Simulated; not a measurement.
# Magnetic state of FeI2 from several starts, part 2 of 2

Does FeI2 prefer parallel or opposed moments?

Plane-wave spin-polarised DFT; first run at PBE with U = 4.5 eV on Fe d; each input names its own settings.

So far, largest site moment (μB): step 2 (start 1: ferro +) 3.66.

The database entry behind the starting cell has ideal inner coordinates that were not refined, so it need not match the best structure at ambient conditions.

In doubt: couplings from runs with rigid moments are approximate, which bears on exchange couplings and what follows from them.

**3. Order 2, typed as antiferro q=(0,1/2,0) +−**

Level of this step: PBE with U = 4.5 eV on Fe d; plane-wave spin-polarised DFT, collinear, default PAW files, self-consistent single point.

Wavevectors q are in fractions of the reciprocal vectors of the first cell as typed.

Opposed moments come next; the k mesh has the same density, so that energies compare.

The shells start from the occupation matrices of the lowest run so far, in the hope that the orders share one orbital state.

The cell is doubled to 6 atoms to hold this order.

File input.yaml:

```yaml
crystal:
  lattice:
    - [4.04, 0.0, 0.0]
    - [-4.04, 6.9974852626, 0.0]
    - [0.0, 0.0, 6.75]
  atoms:
    - { symbol: Fe, position: [0.0, 0.0, 0.0], spin: 4.0 }
    - { symbol: Fe, position: [0.0, 0.5, 0.0], spin: -4.0 }
    - { symbol: I, position: [0.3333333333, 0.3333333334, 0.25] }
    - { symbol: I, position: [0.3333333333, 0.8333333333, 0.25] }
    - { symbol: I, position: [0.6666666667, 0.1666666666, 0.75] }
    - { symbol: I, position: [0.6666666667, 0.6666666666, 0.75] }
magnetization:
  spin_polarized: true
kpoints:
  mp_grid: { grid: [6, 3, 4] }
hamiltonian:
  xc: pbe
  hubbard:
    occupation_matrices:
      a0_more:
        matrix:
          - [0.998, 0.0, 0.0, 0.0, 0.0]
          - [0.0, 0.9979, 0.0, 0.0001, 0.0]
          - [0.0, 0.0, 0.9979, 0.0002, 0.0001]
          - [0.0, 0.0001, 0.0002, 0.9975, -0.0002]
          - [0.0, 0.0, 0.0001, -0.0002, 0.9978]
      a0_less:
        matrix:
          - [0.0216, 0.0064, -0.0037, -0.002, 0.0034]
          - [0.0064, 0.1809, 0.1319, -0.1824, -0.0637]
          - [-0.0037, 0.1319, 0.3332, -0.2744, -0.1824]
          - [-0.002, -0.1824, -0.2744, 0.5657, 0.3031]
          - [0.0034, -0.0637, -0.1824, 0.3031, 0.2156]
    sites:
      - { site: 0, l: d, u_eff: 4.5, starting_ns: [{ spin: up, occupation_matrix: a0_more }, { spin: down, occupation_matrix: a0_less }] }
      - { site: 1, l: d, u_eff: 4.5, starting_ns: [{ spin: up, occupation_matrix: a0_less }, { spin: down, occupation_matrix: a0_more }] }
scf:
  occupations: { method: fermi_dirac, width: 0.1 }
  lower_state_search: "off"
checkpoint:
  write: ground.run
  compress: false
  write_wavefunctions: false
  write_every: 100000
```

Started as:

```sh
> dft run input.yaml --threads 2 --pin off --max-ram 5120MiB --backend cpu --events-out ev --progress --plain --runs-dir out
```

Numbers of over 12 decimals in the logs are rounded to 6 here.

Output:

```text
Warning: crystal.symmetry: narrowed to the stabiliser of the occupation matrices — unitary ops 4 → 2, anti-unitary 4 → 2; lowered by the specified shells (site 0, l: d), (site 1, l: d); largest admitted image defect 4.4e-16, smallest excluded 6.1e-1 — at a splitting's scale: the group the occupation matrices' own texture admits
[...]
Crystal: 6 atoms, lattice volume = 190.821 Å³
Basis set: ecut = 420 eV, 3761 PW (Γ)
Bands: 65, of which v1, the nominal top of the filled ones, is band 50 counted from 1 (49 counted from 0)
Symmetry: 2 space group operations
k-points: 38 of 72
[...]
Starting moments: Σ|m| = 8 μB on 2 of 6 sites
[...]
WARN: the translation (0, 0.5, 0) carries every atom to within crystal.symmetry.tolerance of an atom of its element with the starting moment reversed, but both spin channels are solved: site 2 translated lies 7.07e-11 (fractional; 3.50e-10 Å) from site 3 (counted from 0 in this solve's list of atoms, which can differ from the deck's where the deck declares a space group, asks for a supercell or sets defects), and one [...]
SCF iter   1: F=—  HF=-39015.297811 eV  |F-HF|=—  |Δ(HF+E_count)|=         —  Δρ=1.13e-1 (↑1.13e-1 ↓1.13e-1)  dr2=9.12e1  dr2_m=8.44e0  M=0.000 μB ∫|m|=4.395 μB  β_m=0.30  ethr=3.10e-3  ⟨swp⟩=6.7  Hψ=19415  notcnv=0  defer=200
[...]
SCF iter  16: F=-39011.102755 eV  HF=-39011.102755 eV  |F-HF|=3.24e-8  |Δ(HF+E_count)|=   4.56e-7  Δρ=5.22e-6 (↑5.22e-6 ↓5.20e-6)  dr2=6.10e-8  dr2_m=1.80e-8  M=-0.000 μB ∫|m|=7.735 μB  ethr=8.24e-11  ⟨swp⟩=3.0  Hψ=12725  notcnv=0
SCF 1 converged in 16 iterations: F = -39011.102755 eV  dr2 = 6.10e-8
[...]
SCF converged after 16 iterations
Magnetization: -0.0000 μB (50.0000 up, 50.0000 down)
Absolute magnetization: 7.7343 μB (∫|ρ↑−ρ↓|, with the PAW one-centre terms)
[...]
Per-site moments (μB) at R_I (Å): [(3.651996, 1.187555), (-3.651998, 1.187555), (-0.019730, 1.187555), (0.019731, 1.187555), (0.019731, 1.187555), (-0.019730, 1.187555)]
Free energy (F): -39011.102755 eV
[...]
Internal energy: -39011.102729 eV  (E = F + TS)
E sigma→0 (E₀):  -39011.102742 eV
Entropy (-TS):   -0.000026 eV (-0.004 meV/atom)
Fermi energy:    7.914062 eV
[...]
--- Specified on-site occupations, and those of the state reported ---
  electrons in the specified blocks: 12.6122 specified, 12.6219 found
  site 1 (l=d) ↑: largest change of an orbital's occupation 0.0041; electrons 1.3170 specified, 1.3198 found; spectral distance 0.0029
  site 0 (l=d) ↓: largest change of an orbital's occupation 0.0041; electrons 1.3170 specified, 1.3198 found; spectral distance 0.0029
[...]
Occupation matrices written to <dir>
```

Wall time 22 s (2 threads of Intel Xeon 6975P-C (Granite Rapids), shared host); peak memory 1.1 GiB.

Site moment by atom:

```
atom  site moment (μB)
 Fe1              3.65
 Fe2             -3.65
  I3             -0.02
  I4              0.02
  I5              0.02
  I6             -0.02
```

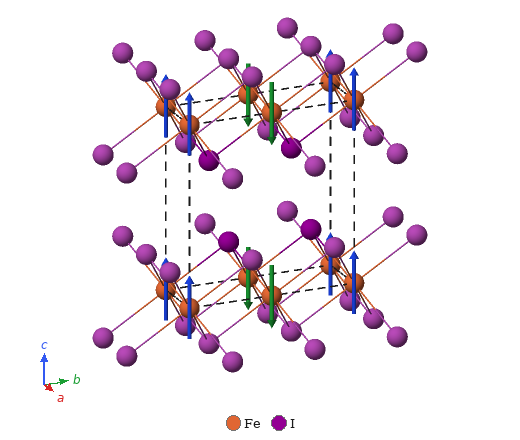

Site moment as arrows, the longest 3.65 μB. Up and down stand for the sign. Arrows give size and sign along the axis of quantisation, drawn up and down the page. The two directions have two colours. Some periodic images of atoms are drawn too.

The run ends antiferromagnetic, with moments up to 3.65 μB, 0.877 meV an atom below the first run in free energy.

**4. Run 3 (ferro +)**

A self-consistent run from these starting moments shows which magnetic state they lead to.

The same order again, its shells started from the orbital state of the lowest run.

File input.yaml:

```yaml
crystal:
  lattice:
    - [4.04, 0.0, 0.0]
    - [-2.02, 3.4987426313, 0.0]
    - [0.0, 0.0, 6.75]
  atoms:
    - { symbol: Fe, position: [0.0, 0.0, 0.0], spin: 4.0 }
    - { symbol: I, position: [0.3333333333, 0.6666666667, 0.25] }
    - { symbol: I, position: [0.6666666667, 0.3333333333, 0.75] }
magnetization:
  spin_polarized: true
kpoints:
  mp_grid: { grid: [6, 6, 4] }
hamiltonian:
  xc: pbe
  hubbard:
    occupation_matrices:
      a0_more:
        matrix:
          - [0.998, 0.0, 0.0, 0.0, 0.0]
          - [0.0, 0.9978, 0.0, 0.0002, 0.0]
          - [0.0, 0.0, 0.9979, 0.0002, 0.0002]
          - [0.0, 0.0002, 0.0002, 0.9975, -0.0002]
          - [0.0, 0.0, 0.0002, -0.0002, 0.9978]
      a0_less:
        matrix:
          - [0.0232, 0.0081, -0.0029, -0.0035, 0.0028]
          - [0.0081, 0.1812, 0.1292, -0.1808, -0.0633]
          - [-0.0029, 0.1292, 0.3316, -0.2752, -0.1824]
          - [-0.0035, -0.1808, -0.2752, 0.5666, 0.3042]
          - [0.0028, -0.0633, -0.1824, 0.3042, 0.2172]
    sites:
      - { site: 0, l: d, u_eff: 4.5, starting_ns: [{ spin: up, occupation_matrix: a0_more }, { spin: down, occupation_matrix: a0_less }] }
scf:
  occupations: { method: fermi_dirac, width: 0.1 }
  lower_state_search: "off"
checkpoint:
  write: ground.run
  compress: false
  write_wavefunctions: false
  write_every: 100000
```

Output:

```text
[...]
Crystal: 3 atoms, lattice volume = 95.411 Å³
Basis set: ecut = 420 eV, 1883 PW (Γ)
Bands: 33, of which v1, the nominal top of the filled ones, is band 25 counted from 1 (24 counted from 0)
Symmetry: 2 space group operations
k-points: 76 of 144
[...]
Starting moments: Σ|m| = 4 μB on 1 of 3 sites
[...]
Free energy (F): -19505.548746 eV
[...]
Internal energy: -19505.548713 eV  (E = F + TS)
E sigma→0 (E₀):  -19505.548730 eV
Entropy (-TS):   -0.000033 eV (-0.011 meV/atom)
Fermi energy:    7.886300 eV
[...]
--- Specified on-site occupations, and those of the state reported ---
  electrons in the specified blocks: 6.3088 specified, 6.3086 found
[...]
Occupation matrices written to <dir>
[key lines of the parts left out:]
SCF converged after 11 iterations
Magnetization: 4.0000 μB (27.0000 up, 23.0000 down)
```

Wall time 7.8 s (2 threads); peak memory 0.69 GiB; 15 s of CPU time.

Site moment by atom:

| atom | site moment (μB) |
| --- | --- |
| Fe1 | 3.66 |
| I2 | 0.08 |
| I3 | 0.08 |

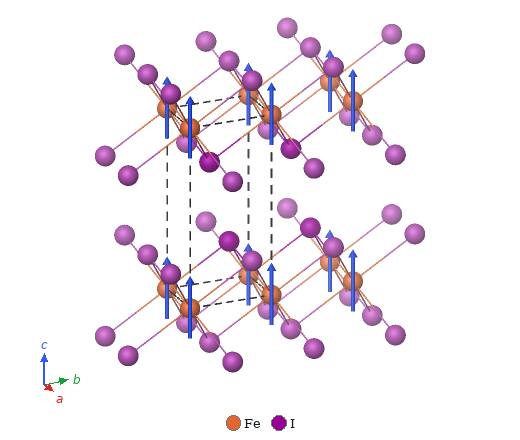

Site moment as arrows, the longest 3.66 μB. Up and down stand for the sign. Arrows give size and sign along the axis of quantisation, drawn up and down the page. 1×2×1 cells are drawn. Some periodic images of atoms are drawn too.

The run ends ferromagnetic, with moments up to 3.66 μB.

It ends on the same state as the earlier run of this order.

**5. The states side by side**

Lowest of the starts tried; no proof of the ground state. Ranking, by row:

| typed order | final state | order kept | energy over the lowest (meV an atom) | energy (meV a magnetic atom) | largest moment (μB) | net moment (μB a cell) | atoms |
| --- | --- | --- | --- | --- | --- | --- | --- |
| antiferro q=(0,1/2,0) +- | antiferromagnetic | yes | 0 | 0 | 3.652 | 0 | 6 |
| ferro + | ferromagnetic | yes | 0.877 | 2.631 | 3.661 | 4 | 3 |

**6. Outcome**

```yaml
lowest_state_found: antiferromagnetic (typed antiferro q=(0,1/2,0) +−)
largest_site_moment_in_that_state: 3.65 μB
net_moment_a_cell_in_that_state: 0 μB
next_state: ferromagnetic, 2.63 meV a magnetic atom higher
```

**Reading.** Of the runs that finished, the antiferromagnetic state from the start «antiferro q=(0,1/2,0) +−» lies lowest, with moments up to 3.65 μB, 2.6 meV a magnetic atom below the next, a ferromagnetic state. The moments on Fe change by no more than 1 % between the orders, so they keep their size. A coupling run on the lowest state with moments reads a negative rotation (-2.3 meV a cell at q = (0.25, -0.25, -0.50) of its cell, a point of a coarse mesh), so another order, collinear or not, may lie lower; for orders in the ranking the self-consistent energies outweigh this reading.

To bear in mind: Only 2 distinct collinear end states were compared; further patterns, canted and longer-period orders are not in the ranking. The cell is a database entry; whether it is the phase that this substance takes at low temperature was not checked, so the results belong to this structure alone. The program's own search for lower states was off in the run that this rests on.

[Logs and program files are shortened in this print: banners, set-up blocks, solver, clock and traceback lines can be left out without a mark of their own.]

[Logs are printed without paths, hosts, clocks, repeated set-up lines and the standing remarks that a program may print on its own settings, such as how far it seeks lower states.]

[Hosts, paths, dates, database ids (printed as entryN), source tags and the programs' standing remarks are cut or masked in the printed files.]

[Where a cell is said to come from a database of computed structures, the database is the Materials Project.]
